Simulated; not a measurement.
# C₂H₃ClO: single points with varied inputs

How do the results and run time of C₂H₃ClO respond when the settings are drawn wide?

Computed with an electronic-structure code, Gaussian basis. Level: the settings change from run to run.

### Step 1. The geometry

An earlier PBE0-D4 in a triple-zeta def2 set relaxation fixed the geometry.

SMILES `C=C(O)Cl`, 7 atoms, charge 0, spin multiplicity 1.

Atoms are counted from 1 here; the program's logs count them from 0.

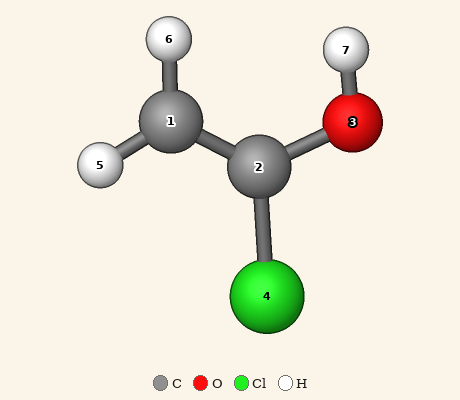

The structure; carbon grey, oxygen red, chlorine green, hydrogen white; atoms are numbered from 1 in the order of the file.

Coordinates:

```
C    -0.18613    0.38774    0.79224
C    -0.21115   -0.17008   -0.41129
O     0.83386   -0.63375   -1.11676
Cl   -1.66789   -0.39281   -1.29222
H    -1.09558    0.72467    1.26325
H     0.75201    0.51256    1.31975
H     1.63618   -0.49643   -0.60067
```

### Step 2. PBE0-DH/def2-mTZVPP

This run has atoms shaken by 0.08 Å, a point charge of -1.00 e beside it.

File in.yaml:

```yaml
crystal:
  periodic: [false, false, false]
  atoms:
    - {symbol: C, position_ang: [-0.078103, 0.378070, 0.718429]}
    - {symbol: C, position_ang: [-0.185174, -0.093610, -0.411163]}
    - {symbol: O, position_ang: [0.950844, -0.568846, -1.131847]}
    - {symbol: Cl, position_ang: [-1.620539, -0.280463, -1.352897]}
    - {symbol: H, position_ang: [-1.102421, 0.778305, 1.266569]}
    - {symbol: H, position_ang: [0.763069, 0.541291, 1.320399]}
    - {symbol: H, position_ang: [1.716579, -0.452239, -0.508221]}
basis:
  gaussian: {orbitals: def2-mTZVPP, point_charges: [{charge: -1.00, position_ang: [5.570, -0.339, -0.201]}]}
hamiltonian: {xc: {name: PBE0-DH}}
output: {forces: true}
```

Launch:

```bash
> dft run in.yaml --threads 2 --pin off --events-out ev --progress --plain --max-ram 4352MiB
```

Output:

```text
Functional definition: PBE0-DH
  name "PBE0-DH"
  cite "Brémond & Adamo, J. Chem. Phys. 135, 024106 (2011) doi:10.1063/1.3604569"
  cite "Perdew, Burke & Ernzerhof, Phys. Rev. Lett. 77, 3865 (1996) doi:10.1103/PhysRevLett.77.3865"
  parameter a = 1/2
  parameter c = 1/8
  exchange = (1 - a)*pbe_x + a*exact_x
  correlation = (1 - c)*pbe_c + c*(mp2_os + mp2_ss)
949 factors; integrals over basis functions are off by at most 9.8e-4 eV
mean field evaluation 1: about -16676.8035 eV, gradient 4.3e1 eV
mean field evaluation 2: about -16676.8081 eV, gradient 4.3e1 eV
mean field evaluation 4: about -16680.4604 eV, gradient 4.5e0 eV
mean field evaluation 8: about -16680.4972 eV, gradient 7.2e-2 eV
mean field evaluation 16: about -16680.4972 eV, gradient 4.7e-6 eV
mean field -16680.49720276 eV, -612.9969657545 hartree, gradient 4.7e-6 eV, S^2 0.000000; 0 other end points of the search recorded, 0 dependent functions left out
8 core orbitals not correlated: weight in the atoms' cores, before any rotation towards them, 1.000 or more for the frozen orbitals, at most 0.000 for the correlated occupied ones
reference -16680.49721733 eV, -612.9969662898 hartree; 12, 12 occupied and 84, 84 virtual orbitals, 949 factors
second order -21.77018537 eV of doubles, -0.00000000 eV of singles
the calculation of the forces begins
Total energy: -16683.21849050 eV, -613.0969712343 hartree
Atom 0 at    -0.078103     0.378070     0.718429 Å, force    -4.880054     4.253778     7.975776 eV/Å
Atom 1 at    -0.185174    -0.093610    -0.411163 Å, force     2.700893    -3.619494    -7.526752 eV/Å
Atom 2 at     0.950844    -0.568846    -1.131847 Å, force    -1.198190     0.829669     1.796310 eV/Å
Atom 3 at    -1.620539    -0.280463    -1.352897 Å, force     0.206705     0.036022     0.200003 eV/Å
Atom 4 at    -1.102421     0.778305     1.266569 Å, force     2.879982    -1.169879    -1.573010 eV/Å
Atom 5 at     0.763069     0.541291     1.320399 Å, force     1.314154    -0.100710     0.245863 eV/Å
Atom 6 at     1.716579    -0.452239    -0.508221 Å, force    -0.861916    -0.238619    -1.158794 eV/Å
Dipole moment:     0.440851     0.124122     0.429259 e Å
```

Wall time 2.5 s (2 threads of Intel Xeon Platinum 8559C, shared host).

Largest force 10.272 eV/Å, dipole 3.02 D.

### Step 3. wB97/aug-pcseg-2

This run has multiplicity 3, density fitting with def2-universal-jkfit.

File in.yaml:

```yaml
crystal:
  periodic: [false, false, false]
  atoms:
    - {symbol: C, position_ang: [-0.186134, 0.387738, 0.792240]}
    - {symbol: C, position_ang: [-0.211147, -0.170079, -0.411289]}
    - {symbol: O, position_ang: [0.833861, -0.633752, -1.116763]}
    - {symbol: Cl, position_ang: [-1.667887, -0.392808, -1.292216]}
    - {symbol: H, position_ang: [-1.095577, 0.724672, 1.263253]}
    - {symbol: H, position_ang: [0.752009, 0.512559, 1.319748]}
    - {symbol: H, position_ang: [1.636177, -0.496431, -0.600673]}
basis:
  gaussian: {orbitals: aug-pcseg-2, fitting: {mean_field: def2-universal-jkfit}}
magnetization: {spin_polarized: true, initial_magnetization: 2}
hamiltonian: {xc: {name: wB97}}
output: {forces: true}
```

Same command.

Output:

```text
Functional definition: wB97
  name "wB97"
  cite "Chai & Head-Gordon, J. Chem. Phys. 128, 084106 (2008) doi:10.1063/1.2834918"
  cite "Becke, J. Chem. Phys. 107, 8554 (1997) doi:10.1063/1.475007"
  parameter omega = 0.4/bohr
  parameter cx1 = 1.13116
  parameter cx2 = -2.74915
  parameter cx3 = 12.0900
  parameter cx4 = -5.71642
  parameter css1 = -2.55352
  parameter css2 = 11.8926
  parameter css3 = -26.9452
  parameter css4 = 17.0927
  parameter cos1 = 3.99051
  parameter cos2 = -17.0066
  parameter cos3 = 1.07292
  parameter cos4 = 8.88211
  # The coefficients of nought are those of the uniform gas.
  exchange = spin_sum(e_x_unif_sr(omega)*poly(b97_u_x, 1, cx1, cx2, cx3, cx4)) + exact_x_lr(omega)
  correlation = spin_sum(e_c_pw_same_spin*poly(b97_u_same, 1, css1, css2, css3, css4))
      + integral(e_c_pw_opposite_spin*poly(b97_u_opposite, 1, cos1, cos2, cos3, cos4))
409 factors; integrals over basis functions are off by at most 1.0e0 eV
409 factors; integrals over basis functions are off by at most 7.0e-3 eV
mean field evaluation 1: about -16684.4458 eV, gradient 3.2e1 eV
mean field evaluation 2: about -16685.7225 eV, gradient 3.0e1 eV
mean field evaluation 4: about -16688.9582 eV, gradient 2.0e0 eV
mean field evaluation 8: about -16689.0252 eV, gradient 1.8e-1 eV
mean field evaluation 16: about -16689.0258 eV, gradient 3.5e-4 eV
mean field -16689.02582298 eV, -613.3103867664 hartree, gradient 2.3e-5 eV, S^2 2.008991; 0 other end points of the search recorded, 0 dependent functions left out
the calculation of the forces begins
reference -16689.02581662 eV, -613.3103865329 hartree; 21, 19 occupied and 236, 238 virtual orbitals, 409 factors
Total energy: -16689.02581662 eV, -613.3103865329 hartree
Atom 0 at    -0.186134     0.387738     0.792240 Å, force     0.592050     3.766254     8.242806 eV/Å
Atom 1 at    -0.211147    -0.170079    -0.411289 Å, force    -2.028089    -4.014890    -9.173377 eV/Å
Atom 2 at     0.833861    -0.633752    -1.116763 Å, force     1.107250     0.044780     0.402120 eV/Å
Atom 3 at    -1.667887    -0.392808    -1.292216 Å, force     0.338162     0.203150     0.529417 eV/Å
Atom 4 at    -1.095577     0.724672     1.263253 Å, force     0.093878     0.023068     0.075313 eV/Å
Atom 5 at     0.752009     0.512559     1.319748 Å, force    -0.118948     0.049927     0.074429 eV/Å
Atom 6 at     1.636177    -0.496431    -0.600673 Å, force     0.015698    -0.072287    -0.150708 eV/Å
Dipole moment:     0.402794     0.113400     0.354589 e Å
```

Run time: 9 s. Hardware: 2 threads of Intel Xeon Platinum 8559C, shared host; peak memory 0.65 GiB.

Largest force 10.217 eV/Å, dipole 2.63 D, ⟨S²⟩ 2.009.

### Step 4. B3LYP/def2-SVPD

Options: D4 dispersion, the search for lower states set to full.

Edit in.yaml of step 3 so:

```diff
@@ -11,5 +11,5 @@
 basis:
-  gaussian: {orbitals: aug-pcseg-2, fitting: {mean_field: def2-universal-jkfit}}
-magnetization: {spin_polarized: true, initial_magnetization: 2}
-hamiltonian: {xc: {name: wB97}}
+  gaussian: {orbitals: def2-SVPD}
+hamiltonian: {xc: {name: B3LYP}, dispersion: d4}
+scf: {lower_state_search: full}
 output: {forces: true}
```

Same command.

Output:

```text
Functional definition: B3LYP
  name "B3LYP"
  cite "Stephens, Devlin, Chabalowski & Frisch, J. Phys. Chem. 98, 11623 (1994) doi:10.1021/j100096a001"
  cite "Becke, Phys. Rev. A 38, 3098 (1988) doi:10.1103/PhysRevA.38.3098"
  cite "Lee, Yang & Parr, Phys. Rev. B 37, 785 (1988) doi:10.1103/PhysRevB.37.785"
  cite "Vosko, Wilk & Nusair, Can. J. Phys. 58, 1200 (1980) doi:10.1139/p80-159"
  parameter a0 = 0.2
  parameter ax = 0.72
  parameter ac = 0.81
  exchange = (1 - a0 - ax)*slater_x + ax*b88_x + a0*exact_x
  correlation = (1 - ac)*vwn_rpa_c + ac*lyp_c
991 factors; their error is unknown
mean field evaluation 1: about -16679.3930 eV, gradient 5.4e1 eV
mean field evaluation 2: about -16674.7885 eV, gradient 7.0e1 eV
mean field evaluation 4: about -16685.5888 eV, gradient 3.2e0 eV
mean field evaluation 8: about -16685.6104 eV, gradient 1.1e-1 eV
mean field evaluation 16: about -16685.6538 eV, gradient 4.2e-5 eV
mean field -16685.65380674 eV, -613.1864674553 hartree, gradient 4.2e-5 eV, S^2 0.000000; 0 other end points of the search recorded, 0 dependent functions left out
the calculation of the forces begins
reference -16685.65404592 eV, -613.1864762449 hartree; 20, 20 occupied and 94, 94 virtual orbitals, 991 factors
Total energy: -16685.85740309 eV, -613.1939494833 hartree
Atom 0 at    -0.186134     0.387738     0.792240 Å, force     0.046113     0.144382     0.322572 eV/Å
Atom 1 at    -0.211147    -0.170079    -0.411289 Å, force     0.137600    -0.085499    -0.145425 eV/Å
Atom 2 at     0.833861    -0.633752    -1.116763 Å, force     0.210484    -0.065345    -0.082036 eV/Å
Atom 3 at    -1.667887    -0.392808    -1.292216 Å, force    -0.596446    -0.089262    -0.356506 eV/Å
Atom 4 at    -1.095577     0.724672     1.263253 Å, force    -0.228819     0.098769     0.148610 eV/Å
Atom 5 at     0.752009     0.512559     1.319748 Å, force     0.222940     0.036052     0.138918 eV/Å
Atom 6 at     1.636177    -0.496431    -0.600673 Å, force     0.208128    -0.039097    -0.026132 eV/Å
Dipole moment:     0.351684     0.097267     0.305813 e Å
```

Run time: 1.2 s. Hardware: 2 threads of Intel Xeon Platinum 8559C, shared host.

Largest force 0.701 eV/Å, dipole 2.29 D.

### Step 5. PBE/aug-pcseg-2

Options: D3(BJ) with three-body dispersion.

Edit in.yaml of step 4 so:

```diff
@@ -11,5 +11,4 @@
 basis:
-  gaussian: {orbitals: def2-SVPD}
-hamiltonian: {xc: {name: B3LYP}, dispersion: d4}
-scf: {lower_state_search: full}
+  gaussian: {orbitals: aug-pcseg-2}
+hamiltonian: {xc: {name: PBE}, dispersion: d3bjatm}
 output: {forces: true}
```

Launched as before.

Output:

```text
Functional definition: PBE
  name "PBE"
  cite "Perdew, Burke & Ernzerhof, Phys. Rev. Lett. 77, 3865 (1996) doi:10.1103/PhysRevLett.77.3865"
  parent pbe
  parameter kappa = 0.804
  parameter beta = 0.06672455060314922
  exchange = pbe_x(kappa = kappa, mu = beta*pi^2/3)
  correlation = pbe_c(beta = beta)
1105 factors; their error is unknown
mean field evaluation 1: about -16670.6049 eV, gradient 7.9e1 eV
mean field evaluation 2: about -16602.0502 eV, gradient 1.5e2 eV
mean field evaluation 4: about -16682.1449 eV, gradient 3.0e1 eV
mean field evaluation 8: about -16684.3536 eV, gradient 2.2e-1 eV
mean field evaluation 16: about -16684.3134 eV, gradient 7.0e-3 eV
mean field -16684.31336355 eV, -613.1372070768 hartree, gradient 1.9e-5 eV, S^2 0.000000; 0 other end points of the search recorded, 0 dependent functions left out
the calculation of the forces begins
reference -16684.31342901 eV, -613.1372094824 hartree; 20, 20 occupied and 237, 237 virtual orbitals, 1105 factors
Total energy: -16684.44336777 eV, -613.1419846437 hartree
Atom 0 at    -0.186134     0.387738     0.792240 Å, force    -0.011661     0.196078     0.417444 eV/Å
Atom 1 at    -0.211147    -0.170079    -0.411289 Å, force    -0.144835    -0.000060    -0.040330 eV/Å
Atom 2 at     0.833861    -0.633752    -1.116763 Å, force     0.147098    -0.302880    -0.608907 eV/Å
Atom 3 at    -1.667887    -0.392808    -1.292216 Å, force    -0.390348    -0.063387    -0.243957 eV/Å
Atom 4 at    -1.095577     0.724672     1.263253 Å, force    -0.173783     0.077602     0.118428 eV/Å
Atom 5 at     0.752009     0.512559     1.319748 Å, force     0.184450     0.031187     0.117856 eV/Å
Atom 6 at     1.636177    -0.496431    -0.600673 Å, force     0.389079     0.061461     0.239467 eV/Å
Dipole moment:     0.345152     0.079465     0.265826 e Å
```

Run time: 2.6 s. Hardware: 2 threads of Intel Xeon Platinum 8559C, shared host.

Largest force 0.696 eV/Å, dipole 2.13 D.

### Step 6. BCCD(T)/aug-cc-pVDZ

Options: multiplicity 3, correlated electrons set to all.

Edit in.yaml of step 5 so:

```diff
@@ -11,4 +11,5 @@
 basis:
-  gaussian: {orbitals: aug-pcseg-2}
-hamiltonian: {xc: {name: PBE}, dispersion: d3bjatm}
-output: {forces: true}
+  gaussian: {orbitals: aug-cc-pVDZ}
+magnetization: {spin_polarized: true, initial_magnetization: 2}
+hamiltonian: {xc: {name: HF}}
+correlation: {method: bccd_t, electrons: all}
```

Launched as before.

Output:

```text
Functional definition: HF
  name "HF"
  cite "Fock, Z. Phys. 61, 126 (1930) doi:10.1007/BF01340294"
  parent pbe
  exchange = exact_x
  correlation = 0
1214 factors; integrals over basis functions are off by at most 6.8e-4 eV
mean field evaluation 1: about -16642.2257 eV, gradient 2.3e1 eV
mean field evaluation 2: about -16642.2270 eV, gradient 2.3e1 eV
mean field evaluation 4: about -16645.3110 eV, gradient 3.4e0 eV
mean field evaluation 8: about -16645.5040 eV, gradient 1.4e-1 eV
mean field evaluation 16: about -16645.3100 eV, gradient 3.4e0 eV
mean field evaluation 32: about -16645.2455 eV, gradient 5.0e0 eV
mean field evaluation 64: about -16643.1563 eV, gradient 1.1e0 eV
mean field evaluation 96: about -16639.1785 eV, gradient 1.4e1 eV
mean field evaluation 128: about -16640.7642 eV, gradient 9.1e-1 eV
mean field evaluation 160: about -16643.8900 eV, gradient 3.7e-2 eV
mean field evaluation 192: about -16641.6345 eV, gradient 9.9e-2 eV
mean field -16645.50432199 eV, -611.7110011052 hartree, gradient 2.8e-6 eV, S^2 2.025446; 2 other end points of the search recorded, 0 dependent functions left out
determinant -16645.50432199 eV, -611.7110011052 hartree, with singles and doubles -16662.78454228 eV, -612.3460374879 hartree
determinant -16643.89017387 eV, -611.6516822559 hartree, with singles and doubles -16661.46681572 eV, -612.2976119298 hartree
reference -16645.50432199 eV, -611.7110011052 hartree; 21, 19 occupied and 102, 104 virtual orbitals, 1214 factors
second order -16.22300612 eV of doubles, -0.00000000 eV of singles
cycle   1  -17.22910458 eV  change   -5.4e-1 eV  update   3.2e-2
cycle   2  -17.25670687 eV  change   -2.8e-2 eV  update   8.6e-3
cycle   3  -17.25832424 eV  change   -1.6e-3 eV  update   5.6e-3
cycle   4  -17.25445346 eV  change    3.9e-3 eV  update   2.5e-3
cycle   5  -17.25533686 eV  change   -8.8e-4 eV  update   1.2e-3
cycle   6  -17.25493394 eV  change    4.0e-4 eV  update   5.0e-4
cycle   7  -17.25498930 eV  change   -5.5e-5 eV  update   1.8e-4
cycle   8  -17.25498226 eV  change    7.0e-6 eV  update   7.6e-5
cycle   9  -17.25495628 eV  change    2.6e-5 eV  update   3.4e-5
perturbative correction -0.59800782 eV, -0.0219763819 hartree
Total energy: -16663.35728609 eV, -612.3670854347 hartree
```

Run time: 97 s. Hardware: 2 threads of Intel Xeon Platinum 8559C, shared host; peak memory 3.2 GiB.

⟨S²⟩ 2.025.

(Continued in part 2 of 2.)
